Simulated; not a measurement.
## CH2AlClSi: single-point calculation

CH2AlClSi, computed with RKS r2SCAN-D4/def2-TZVPP.

The geometry comes from this level: PBE0-D4/def2-TZVP.

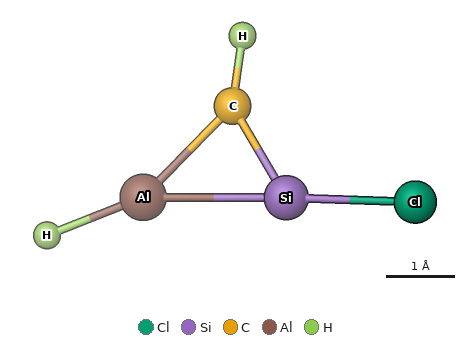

**Figure 1.** The structure as given in the input (ball-and-stick view, seen at a tilt). Sticks mark near contacts.

## Input file
```yaml
crystal:
  periodic: [false, false, false]
  atoms:
    - {symbol: Cl, position_ang: [-0.262601, -3.021921, 0.677886]}
    - {symbol: Si, position_ang: [-0.429009, -1.016323, 0.243549]}
    - {symbol: C, position_ang: [0.860990, 0.107897, -0.063348]}
    - {symbol: Al, position_ang: [-0.681290, 1.194755, -0.231954]}
    - {symbol: H, position_ang: [1.942099, 0.179134, -0.128649]}
    - {symbol: H, position_ang: [-1.430189, 2.556459, -0.497486]}
basis:
  gaussian: {orbitals: def2-TZVPP}
hamiltonian: {xc: r2scan, dispersion: d4}
```

Run on 2 threads of Intel Xeon @ 2.90GHz, 11 GiB of memory available, shared host.

Launched with:
```bash
dft run in.yaml --threads 2 --pin off --events-out ev --progress --plain --max-ram 4352MiB
```

## Log
```
Functional definition: r2SCAN
  name "r2SCAN"
  cite "Furness, Kaplan, Ning, Perdew & Sun, J. Phys. Chem. Lett. 11, 8208 (2020) doi:10.1021/acs.jpclett.0c02405"
  cite "Furness, Kaplan, Ning, Perdew & Sun, J. Phys. Chem. Lett. 11, 9248 (2020) doi:10.1021/acs.jpclett.0c03077"
  parent r2scan
  parameter k0 = 0.174
  parameter k1 = 0.065
  parameter a1 = 4.9479
  exchange = r2scan_x(k0 = k0, k1 = k1, a1 = a1)
  correlation = r2scan_c
1149 factors; their error is unknown
mean field evaluation 1: about -28049.7040 eV, gradient 7.6e1 eV
mean field evaluation 2: about -27984.1739 eV, gradient 1.3e2 eV
mean field evaluation 4: about -28063.6484 eV, gradient 1.6e1 eV
mean field evaluation 8: about -28064.4408 eV, gradient 2.4e-1 eV
mean field evaluation 16: about -28064.4124 eV, gradient 2.2e-4 eV
mean field -28064.41238913 eV, -1031.3481325586 hartree, gradient 3.0e-5 eV, S^2 0.000000; 0 other end points of the search recorded, 0 dependent functions left out
reference -28064.41240091 eV, -1031.3481329913 hartree; 26, 26 occupied and 159, 159 virtual orbitals, 1149 factors
Total energy: -28064.44972001 eV, -1031.3495044432 hartree
```

## Key numbers

```json
{"quantity": "outcome", "value": "converged"}
{"quantity": "total energy", "value": "−28064.4497 eV"}
{"quantity": "mean-field energy", "value": "−28064.4124 eV"}
{"quantity": "dispersion energy", "value": "−0.0373 eV"}
{"quantity": "SCF solution under orbital rotations", "value": "stable"}
{"quantity": "wall time", "value": "3 s (CPU time 5.7 s)"}
{"quantity": "peak memory", "value": "0.25 GiB"}
```
